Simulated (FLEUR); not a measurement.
# How the basis cutoff moves the magnetism of MnSe, part 4 of 4

Two starts of MnSe are run at each rung of the basis cutoff. Which rung is enough?

FLEUR MaX-R8.1; PBE with U = 3.2 eV on Mn d; all-electron FLAPW, Dirac cores, scalar-relativistic bands.

So far, largest spin moment in the muffin-tin sphere (μB): step 2 (rung 1 (Kmax 2.16 1/bohr), start ferro +) 3.99; step 8 (rung 4 (Kmax 3.78 1/bohr), start ferro +) 4.56; step 9 (rung 4 (Kmax 3.78 1/bohr), start antiferro q=(0,0,1/2) +-) 4.49; step 10 (rung 5 (Kmax 4.32 1/bohr), start ferro +) 4.56; step 11 (rung 5 (Kmax 4.32 1/bohr), start antiferro q=(0,0,1/2) +-) 4.49.

The database entry behind the starting cell is an old determination (1938), so it need not match the best structure at ambient conditions.

## (12) An attempt with other settings

A slip in the input shows what the program catches and what it lets pass.

inp.xml reads:

```
<?xml version="1.0" encoding="UTF-8" standalone="no"?>
<fleurInput fleurInputVersion="0.39">
   <comment>
      MnSe
   </comment>
   <calculationSetup>
      <cutoffs Kmax="3.6" Gmax="10.8" GmaxXC="10.8" numbands="0"/>
      <scfLoop itmax="50" minDistance="0.0001" maxIterBroyd="15" imix="Anderson" alpha="0.05" precondParam="0.0" spinf="2.0" sdNocoIR="T"/>
      <coreElectrons ctail="T" frcor="F" kcrel="0" coretail_lmax="0"/>
      <xcFunctional name="pbe" relativisticCorrections="F"/>
      <magnetism jspins="2"/>
      <soc l_soc="F" theta="0.0" phi="0.0" spav="F"/>
      <expertModes spex="0" secvar="F"/>
      <geometryOptimization l_f="F" forcealpha="1.0" forcemix="BFGS" epsdisp="0.00001" epsforce="0.00001"/>
      <ldaU l_linMix="F" mixParam="0.05" spinf="1.0"/>
   </calculationSetup>
   <cell>
      <bzIntegration valenceElectrons="31.0" mode="hist" fermiSmearingEnergy="0.00183747">
         <kPointListSelection listName="default-1"/>
         <xi:include xmlns:xi="http://www.w3.org/2001/XInclude" href="kpts.xml"> </xi:include>
      </bzIntegration>
      <xi:include xmlns:xi="http://www.w3.org/2001/XInclude" href="sym.xml"> </xi:include>
      <bulkLattice scale="1.0">
         <bravaisMatrix>
            <row-1>    0.0000000000000000     5.4991030225859996     5.4991030225859996</row-1>
            <row-2>    5.4991030225859996     0.0000000000000000     5.4991030225859996</row-2>
            <row-3>    5.4991030225859996     5.4991030225859996     0.0000000000000000</row-3>
         </bravaisMatrix>
      </bulkLattice>
   </cell>
   <atomSpecies>
      <species name="Manganese 4.500" element="Mn" atomicNumber="25">
         <mtSphere radius="3.40" gridPoints="767" logIncrement="0.016"/>
         <atomicCutoffs lmax="8" lnonsphr="6"/>
         <electronConfig flipSpins="F">
            <coreConfig>(1s1/2) (2s1/2) (2p1/2) (2p3/2)</coreConfig>
            <valenceConfig>(3s1/2) (3p1/2) (3p3/2) (4s1/2) (3d3/2) (3d5/2)</valenceConfig>
            <stateOccupation state="(3d3/2)" spinUp="1.75" spinDown="0.25"/>
            <stateOccupation state="(3d5/2)" spinUp="3.0" spinDown="0.0"/>
         </electronConfig>
         <energyParameters s="4" p="4" d="3" f="4"/>
         <ldaU l="2" U="3.2" J="0.0" l_amf="F"/>
         <lo type="SCLO" l="0" n="3" eDeriv="0"/>
         <lo type="SCLO" l="1" n="3" eDeriv="0"/>
      </species>
      <species name="Selenium (Se)" element="Se" atomicNumber="34">
         <mtSphere radius="3.40" gridPoints="767" logIncrement="0.016"/>
         <atomicCutoffs lmax="8" lnonsphr="6"/>
         <electronConfig flipSpins="F">
            <coreConfig>(1s1/2) (2s1/2) (2p1/2) (2p3/2) (3s1/2) (3p1/2) (3p3/2)</coreConfig>
            <valenceConfig>(4s1/2) (3d3/2) (3d5/2) (4p1/2) (4p3/2)</valenceConfig>
            <stateOccupation state="(4p1/2)" spinUp="0.666667" spinDown="0.666667"/>
            <stateOccupation state="(4p3/2)" spinUp="1.333333" spinDown="1.333333"/>
         </electronConfig>
         <energyParameters s="4" p="4" d="3" f="4"/>
      </species>
   </atomSpecies>
   <atomGroups>
      <atomGroup species="Manganese 4.500">
         <relPos label="                   1">.0000000000 .0000000000 .0000000000</relPos>
         <force calculate="T" relaxXYZ="TTT"/>
      </atomGroup>
      <atomGroup species="Selenium (Se)">
         <relPos label="                   2">1.000/4.000 1.000/4.000 1.000/4.000</relPos>
         <force calculate="T" relaxXYZ="TTT"/>
      </atomGroup>
   </atomGroups>
   <output dos="F" band="F" slice="F">
      <bandDOS minEnergy="-.5*Htr" maxEnergy="0.5*Htr" sigma="0.015" storeEVData="T"/>
      <plotting iplot="0" polar="F">
         <plot TwoD="T" vec1="  1.0  0.0  0.0" vec2="  0.0  1.0  0.0" vec3="  0.0  0.0  1.0" zero="  0.0  0.0  0.0" file="plot"/>
      </plotting>
      <moessbauerParams electricFieldGradient="F" isomerShift="F" coreHyperfine="F" valenceHyperfine="F"/>
   </output>
</fleurInput>
```

crystal.txt reads:

```
MnSe
&input film=F cartesian=F /
0.00000000000  2.91000000000  2.91000000000
2.91000000000  0.00000000000  2.91000000000
2.91000000000  2.91000000000  0.00000000000
1.8897261246
1.0 1.0 1.0

2
25 0.00000000000  0.00000000000  0.00000000000 : 4.500
34 0.25000000000  0.25000000000  0.25000000000

&kpt div1=6 div2=6 div3=6 gamma=T /
```

On the command line:

```sh
OMP_NUM_THREADS=1 inpgen -f crystal.txt > inpgen.log  # inp.xml is then edited as shown
OMP_NUM_THREADS=1 mpirun -n 4 fleur_MPI > fleur.log
```

Log:

```text
Welcome to FLEUR        (www.flapw.de)
      MaX-Release 8.1          (www.max-centre.eu)
**************FLEUR-Error*****************
Error message: Overlapping MT-radii of two neighbours detected.
Error occurred in subroutine: chkmt
Error from PE:0/4
*****************************************

Memory (rank 0): 0.028 GB (peak 0.028 GB)
```

It took 2.7 s on 4 MPI ranks of Arm Neoverse N1, shared host; peak memory 0.1 GiB.

The program refused the input before any cycle.

The program's message: “Overlapping MT-radii of two neighbours detected.”

The fault in the input: spheres that overlap.

Muffin-tin spheres may not overlap; the radii must fit the shortest distances.

## (13) The rungs together

Ladder, by row:

| rung | Kmax (1/bohr) | state from the first start | state from the second start | second less first (meV a seeded atom) | moment, first (μB) | moment, second (μB) | CPU time (s), all starts |
| --- | --- | --- | --- | --- | --- | --- | --- |
| 1 | 2.16 | ferromagnetic | antiferromagnetic | -135.4 | 3.987 | 3.833 | 174.9 |
| 2 | 2.7 | ferromagnetic | antiferromagnetic | -72.28 | 4.479 | 4.401 | 212.1 |
| 3 | 3.24 | ferromagnetic | antiferromagnetic | -71.34 | 4.554 | 4.484 | 429.6 |
| 4 | 3.78 | ferromagnetic | antiferromagnetic | -70.65 | 4.563 | 4.493 | 825.1 |
| 5 | 4.32 | ferromagnetic | antiferromagnetic | -71.58 | 4.563 | 4.493 | 2228 |

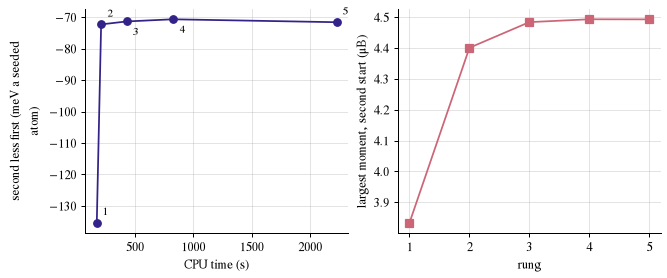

Result against cost, rungs numbered as in the table, and the moment by rung.

## (14) Summary of results

| Property | Result |
| --- | --- |
| range of the moment in the table, second start | 3.83 to 4.49 μB |
| range of CPU time | 2.9 min to 37 min |
| range of the energy difference | -135 to -70.7 meV a seeded atom |
| first rung from which all stay within 3.6 meV of the last, moments within 0.06 μB | 3 |

From rung 3 on the result stays within 0.93 meV of the last rung, inside the margin of 3.6 meV (5 % of the last value, 2 meV at least; moments within 0.06 μB), at 19 % of the last rung's cost. The second start ends lower on every rung, so the sign of the difference is steady; whether functional and cell give the true order is another matter. Differences are of free energies, so a wide smearing enters them.

[Logs and program files are shortened in this print: banners, set-up blocks, solver, clock and traceback lines can be left out without a mark of their own.]

[Logs are printed without paths, hosts, clocks, repeated set-up lines and the standing remarks that a program may print on its own settings, such as how far it seeks lower states.]

[Hosts, paths, dates, database ids (printed as entryN), source tags and the programs' standing remarks are cut or masked in the printed files.]

[Where a cell is said to come from a database of computed structures, the database is the Materials Project.]
